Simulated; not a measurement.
# Spin waves in MnGa₄

MnGa₄, cubic, space group Im3̄m (No. 229); a = 5.544 Å. Magnons computed with PBEsol, from exchange couplings between the atomic moments.

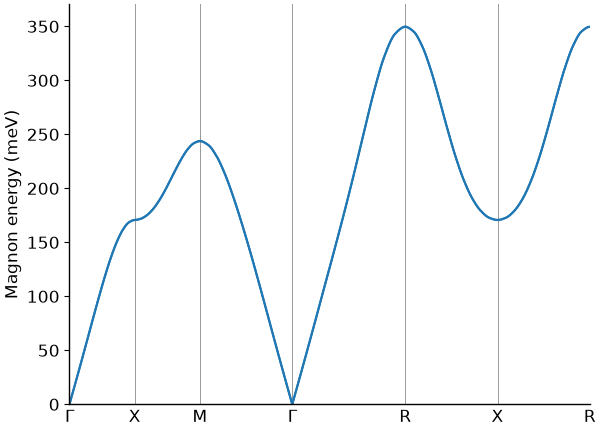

The order computed is antiferromagnetic, with moments of 0.86 μB on Mn. Of the magnetic orders that were compared for this material it has the lowest energy; the real crystal may still order differently. Two branches, one for each magnetic atom of the cell and coinciding, reach up to 349.6 meV, at R. From Γ towards X the energy starts out roughly in proportion to the wavevector, as it should in an antiferromagnet. The path runs in the Brillouin zone of the magnetic cell, which is smaller than that of the crystal. The calculation is adiabatic: no gap from magnetic anisotropy, and no damping, which in a metal can wash out the upper branches.

Cost of the run (SCF, exchange couplings and bands, from a saved state, PBEsol, spin-polarised, MnGa4, 10 atoms, k-mesh 5×10×10, cutoff 420 eV): 14 min of wall time on 8 threads of Arm Neoverse V2, shared host. The earlier runs whose files it reads are not counted.
